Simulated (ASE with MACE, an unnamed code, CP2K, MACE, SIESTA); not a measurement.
# Running liquid Al2O3 at 2363 K (220 atoms) with machine-learned potentials

Aim: run liquid Al2O3 at 2363 K (220 atoms) in machine-learned potentials and see how near its forces come to a plane-wave reference.

Program: ASE with MACE. Level of theory: the method is named at each step. Results are calculated unless marked as measured.

### 1. The structure

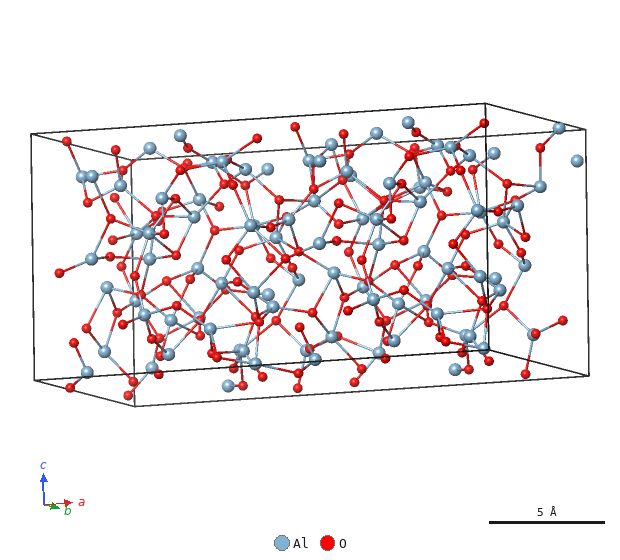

The cell as given, slightly off an axis (aluminium light blue, oxygen red). Bonds to atoms that aren't drawn are left out. Some periodic images of atoms are drawn too.

The cell holds 220 atoms: 88 Al and 132 O. Its edges and angles: a = 21.658 Å, b = 10.829 Å, c = 10.829 Å, α = 90.0°, β = 90.0°, γ = 90.0°. 110 atoms (44 Al, 66 O) placed at random at 2.93 g/cm³, melted at 4500 K for 20 ps at fixed volume with the Morse and Coulomb pair potential with partial charges (Pedone, Malavasi, Menziani, Cormack and Segre, J. Phys. Chem. B 110, 11780 (2006)). Snapshot at the end of a hold of 20 ps at 2363 K and fixed volume. The cell was repeated 2 x 1 x 1. Then every atom was moved at random, 0.03 Å r.m.s. a Cartesian component.

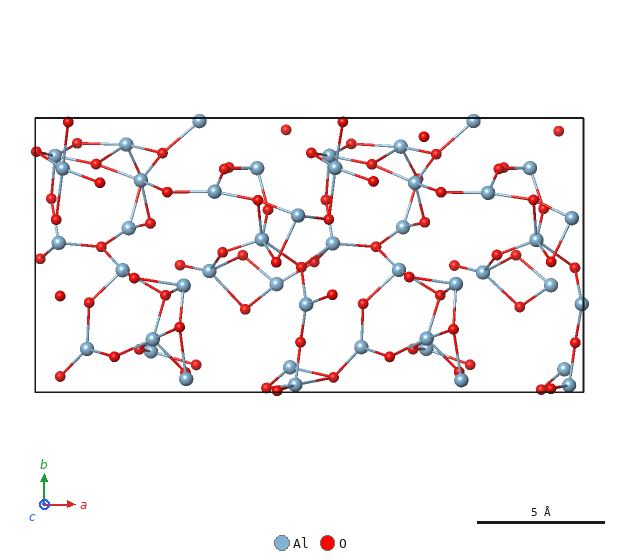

A slice 6 Å thick through the middle of the cell. Bonds to atoms that aren't drawn are left out.

The yardstick, on the same geometry:

```
method                                           : Kohn-Sham DFT, PBE, PAW, plane waves (unnamed code); cutoff 420 eV, Γ point, fermi-dirac smearing of 0.05 eV; PAW set soft_2
r.m.s. force component                           : 2.436 eV/Å
longest force                                    : 12.91 eV/Å
gap (highest filled to lowest empty level) : 0.6766 eV
SCF cycles                                       : 11
time                                             : 78 s on 4 threads of Arm Neoverse V1, shared host
CPU time                                         : 5.1 min
```

### 2. MACE MP-0b2 small potential

Method: machine-learned interatomic potential MACE MP-0b2 small, trained on PBE(+U) plane-wave data.

run.py reads:

```python
import numpy as np
from ase.io import read
import mlip  # loads the published weights by name

atoms = read("structure.xyz")
atoms.calc = mlip.calc("mace-mp-0b2-small")
energy = atoms.get_potential_energy()
forces = atoms.get_forces()
print(f"energy {energy:.6f} eV")
print("forces (eV/A)")
for i, (a, f) in enumerate(zip(atoms, forces)):
    print(f"{i:4d} {a.symbol:2s} {f[0]:10.5f} {f[1]:10.5f} {f[2]:10.5f}")
```

structure.xyz reads:

```xyz
220
Lattice="21.65820 0.00000 0.00000 0.00000 10.82910 0.00000 0.00000 0.00000 10.82910" Properties=species:S:1:pos:R:3 pbc="T T T"
Al 4.57724 1.61549 2.76153
Al 6.30968 7.97065 1.78637
Al 5.96662 0.52229 7.68411
Al 10.38576 6.98044 7.98159
Al 5.86699 4.21003 7.26329
Al 9.53654 4.26959 3.09463
Al 6.49378 10.70825 4.50339
Al 2.81210 6.48360 10.71160
Al 7.61871 1.80142 1.97523
Al 4.17613 8.37122 5.55175
Al 10.27638 0.29520 6.19641
Al 4.28811 8.40717 8.57221
Al 4.64828 2.09099 6.38906
Al 2.85563 0.06606 8.79334
Al 3.59699 9.78507 3.57263
Al 6.88298 4.78592 4.35189
Al 4.42325 4.53469 1.34725
Al 5.80635 6.40065 9.90083
Al 8.95458 6.04101 6.36350
Al 1.59686 2.10680 0.47399
Al 3.45578 4.81927 5.62691
Al 8.57881 1.18611 9.20073
Al 10.72362 8.14218 10.56444
Al 10.70370 3.46347 6.76743
Al 9.63032 2.05428 0.34696
Al 7.08895 7.92116 7.19962
Al 8.19308 4.56089 9.24913
Al 8.77135 8.84824 4.81527
Al 0.30820 4.79448 9.43290
Al 7.12685 9.39240 9.83510
Al 0.40306 6.73234 1.95119
Al 0.98956 10.51776 1.60455
Al 5.89969 2.75395 10.67847
Al 10.67186 10.30129 9.42630
Al 10.07041 0.98621 3.34825
Al 7.58232 5.43188 1.39251
Al 0.93195 5.89861 4.65099
Al 4.69073 10.32685 0.56203
Al 9.01371 9.01577 1.71154
Al 1.08767 8.83395 7.32502
Al 2.48506 3.97969 8.82366
Al 2.05125 1.71284 5.37881
Al 3.69814 6.47786 3.10232
Al 0.78576 9.33035 4.43874
O 4.55537 6.66834 4.86692
O 3.91775 4.50783 7.46472
O 9.19867 7.20449 5.14231
O 9.81463 7.56846 1.58549
O 0.63892 7.64372 3.74871
O 5.34914 4.82566 10.39063
O 7.04585 0.09984 8.80308
O 2.79001 2.80409 10.24812
O 7.47056 8.81380 5.83591
O 8.79886 7.58015 7.44327
O 6.55247 6.71296 0.83222
O 5.03012 9.44384 4.67741
[... 160 atom lines left out ...]
O 18.23902 5.42029 5.85324
O 17.47708 8.06107 9.03418
O 16.74785 0.80525 6.14736
O 14.95694 0.05209 2.13745
```

Started as:

```sh
$ OMP_NUM_THREADS=4 python run.py > output.txt
```

The program printed:

```text
energy -1514.980300 eV
forces (eV/A)
   0 Al    1.78342    1.49905    4.09689
   1 Al   -2.27278    5.77310    3.59081
   2 Al   -2.95625   -0.59456    4.87372
   3 Al   -1.82037    0.51671    1.71607
   4 Al   -1.28451    2.24545    0.58824
   5 Al   -1.76418   -1.38693    1.79686
   6 Al   -1.20507   -0.61938    0.97413
   7 Al   -1.20625    0.19575   -0.86460
   8 Al   -1.05281    2.02971    0.02118
   9 Al   -0.84337   -5.11498    3.23917
  10 Al   -0.57002    0.00468    1.49874
  11 Al   -2.05141   -3.80129   -0.94970
  12 Al   -1.31293    1.19769   -3.21481
  13 Al    0.97512   -0.83248   -1.31975
  14 Al   -1.63298   -0.01455   -2.25497
  15 Al    0.36326   -1.60711   -2.44120
  16 Al    3.77347   -1.03617    0.28245
  17 Al    4.93518   -0.52251   -0.31052
  18 Al    1.13737   -0.95057   -2.33718
  19 Al    1.82132    8.30206   -9.32519
  20 Al    1.33268   -0.38031    0.43139
  21 Al    1.09335   -6.18049   -2.00044
  22 Al    0.49958   -3.50389    3.45819
  23 Al    1.00926    5.88694   -1.34405
[...]
212 O     2.77012   -2.00052   -0.44242
 213 O    -0.32725   -0.59364   -0.18347
 214 O     2.67852   -0.00856   -0.72730
 215 O    -0.12317   -0.38530   -1.06059
 216 O    -1.91668   -0.31249    1.68201
 217 O    -1.54527   -3.75548   -2.15324
 218 O     1.14612   -0.56030   -7.25088
 219 O    -0.84026    0.83629    3.00580
```

Banners, paths, timers and routine set-up lines are dropped from the logs unmarked, and long logs keep their key lines alone; longer cuts are marked.

Compared with the plane-wave run:

```yaml
r_m_s_force_component: 2.375 eV/Å
r_m_s_difference_of_force_components: 165 meV/Å
longest_difference_of_force_vectors: 814 meV/Å
force_difference_over_r_m_s_force: 6.772 %
slope_of_forces_against_the_reference_s: 0.9729
correlation_of_force_components: 0.998
```

Length of the force difference by element (eV/Å):

| element | atoms | mean | most |
| --- | --- | --- | --- |
| Al | 88 | 0.34 | 0.81 |
| O | 132 | 0.19 | 0.60 |

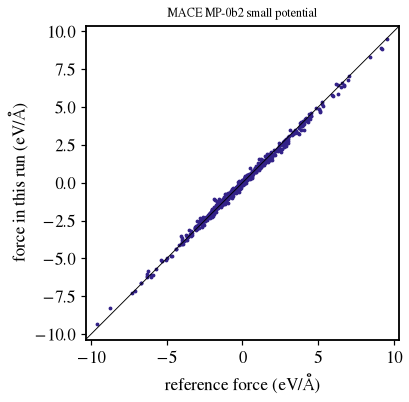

Force components against those of the reference; the line marks equality.

The surroundings of Al20, which bears the longest force, nearest first, numbered as they follow in the input and with coordinates relative to it.

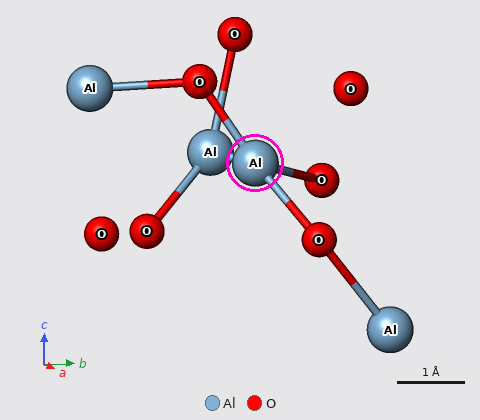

The atoms of the table, within 3.2 Å (arrows a, b, c point along x, y, z); some may hide others; the central atom is ringed.

| atom | x | y | z | distance (Å) | bonds | Fx | Fy | Fz (eV/Å) |
| --- | --- | --- | --- | --- | --- | --- | --- | --- |
| Al20 | 0.00 | 0.00 | 0.00 | 0.00 | 3 | 1.82 | 8.30 | -9.33 |
| O95 | -0.26 | -0.80 | 1.23 | 1.49 | 2 | -1.73 | -2.72 | 7.03 |
| O52 | 1.19 | 0.70 | -1.05 | 1.74 | 2 | 0.02 | -0.39 | -1.36 |
| O60 | -1.43 | 1.38 | -0.44 | 2.04 | 3 | -0.25 | -1.65 | -0.48 |
| O181 | -2.07 | -1.17 | -1.22 | 2.67 | 3 | -0.76 | 5.31 | 0.85 |
| Al32 | -0.61 | -2.42 | 1.13 | 2.74 | 4 | -2.21 | 0.09 | -3.75 |
| Al135 | -2.75 | -0.02 | -0.12 | 2.75 | 4 | 1.23 | 3.29 | 0.94 |
| O93 | 1.35 | -2.72 | -0.87 | 3.16 | 2 | 1.38 | 1.25 | 1.56 |
| O77 | 2.74 | 0.81 | 1.39 | 3.17 | 2 | -1.68 | 3.32 | -2.12 |
| O169 | -2.73 | 0.36 | 1.66 | 3.21 | 4 | -0.23 | -0.65 | 2.73 |
| Al41 | 0.89 | 1.87 | -2.48 | 3.23 | 4 | 6.76 | -3.82 | -1.76 |

Atoms are counted from 1 here, from 0 in the log.

Forces lie 6.8 % from the reference's.

### 3. Summary of results

```yaml
force_difference_from_the_reference: MACE MP-0b2 small potential, 6.8 %
```

What this shows: Machine-learned potentials differ by 6.8 % (MACE MP-0b2 small potential); they were trained on other programs' data. The frame stands for 2363 K, but pressures are static and levels are smeared at 580 K. Machine-learned potentials mimic data converged in k, so the reference's own k-point error enters their differences. The network of bonds at the start is that of the classical potential that made the cell, and needn't be the one that DFT or experiment would give. The electronic-structure runs sample only Γ, in a cell whose shortest periodic width is 11 Å.

[Also dropped from logs without a mark: logging warnings of Python, and SIESTA's first energy breakdown and zero terms.]

[Logs are printed without paths, hosts, clocks, repeated set-up lines and the standing remarks that a program may print on its own settings, such as how far it seeks lower states.]

[Hosts, paths, dates, database ids (printed as entryN), source tags and the programs' standing remarks are cut or masked in the printed files.]
